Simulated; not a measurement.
# SrO: conductivity and thermopower by direction

SrO (space group P6₃/mmc, No. 194), a = 3.478 Å and c = 6.086 Å. The plot compares the c axis with directions perpendicular to it, at 300 K. Bands from the unnamed code (LDA, 24 × 24 × 10 k-points) were interpolated to a fine mesh. Transport follows from them with one relaxation time τ for all states and with bands that stay as they are when carriers are added. The cell was relaxed with the same functional.

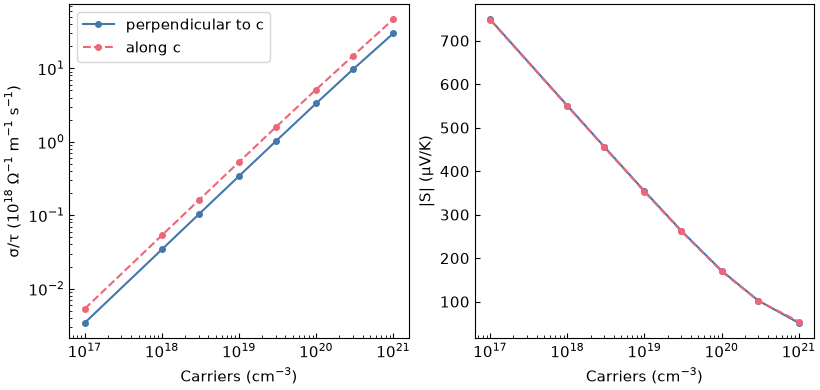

At 10²⁰ electrons per cm³ σ/τ is 1.5 times as large along c as perpendicular to it, while |S| differs by 2 µV/K (171 perpendicular to c, 170 along it). The ratio is that of σ/τ; a relaxation time that depends on direction would change it. SrO normally takes another structure (Fm3̄m).

Values given without a source come from calculations.

Wall times in the study that this comes from, which may hold more runs than are used here (unnamed code, LDA, SrO, 4 atoms, cutoff 420 eV), all on 2 threads of Arm Neoverse V2, shared host:

| run | k-mesh | dense mesh | runs | wall time |
| --- | --- | --- | --- | --- |
| SCF | 6×6×4 | – | 1 | 0.88 s |
| cell relaxation | 9×9×4 | – | 2 | 5.1 to 14 s each |
| SCF, dense-mesh levels and bands, from a saved state | 9×9×4 | 24×24×10 | 1 | 13 s |
| SCF and states at listed k-points, from a saved state | 9×9×4 | – | 1 | 8.3 s |
